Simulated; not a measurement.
# Dielectric function of ZnS

Wurtzite-2H (ZnS) in the hexagonal space group P6₃mc, with a = 3.811 Å and c = 6.234 Å. The response was computed with r²SCAN, from independent transitions between the bands, on a mesh of 12 × 12 × 6 k-points with the bands interpolated in between, with Gaussian lines of 0.17 eV full width.

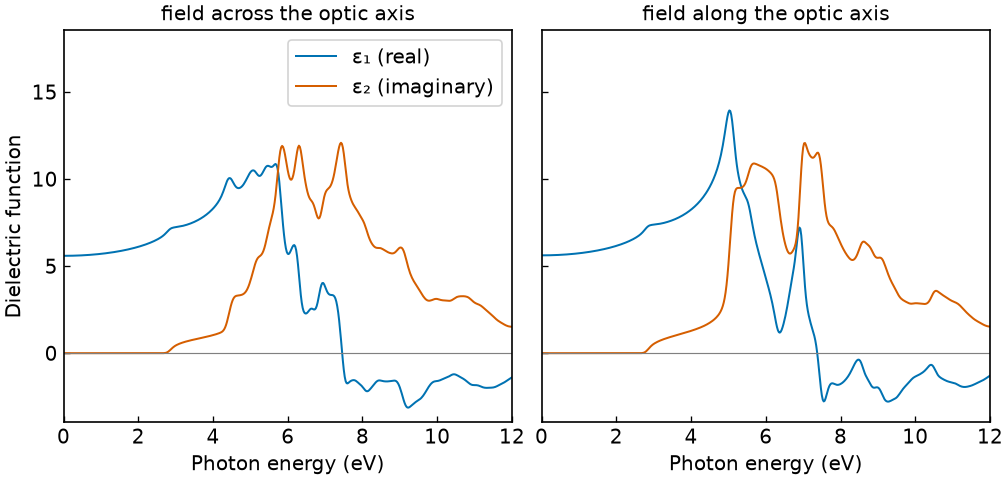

With the ions held still, the dielectric constant at zero frequency is 5.59 with the field across the optic axis; its root, 2.36, is the refractive index between the lattice vibrations and the gap. ε₂ is largest at 7.4 eV (12.1) and almost as large at 5.9 eV, with a further clear peak at 6.3 eV. ε₁ turns negative at 7.5 eV. With the field along the optic axis, ε₁ starts from 5.62 (an index of 2.37). ε₂ is largest at 7.0 eV, where it reaches 12.1, with further clear peaks at 5.7, 8.6 and 10.6 eV. ε₁ turns negative at 7.4 eV. The smallest vertical gap is 2.81 eV.

The attraction between electron and hole is left out; it would move strength to lower energies. Local fields are left out too. Since r²SCAN tends to underestimate gaps, a measured spectrum probably starts at higher energy, and what the run absorbs below the true gap is an error of the functional.

Measured cost: 42 s on 4 threads of Intel Xeon Platinum 8581C at 2.10GHz (Emerald Rapids), shared host (SCF, optical response and bands, r2SCAN, ZnS, 4 atoms, k-mesh 7×7×4, cutoff 500 eV, dense mesh 12×12×6).
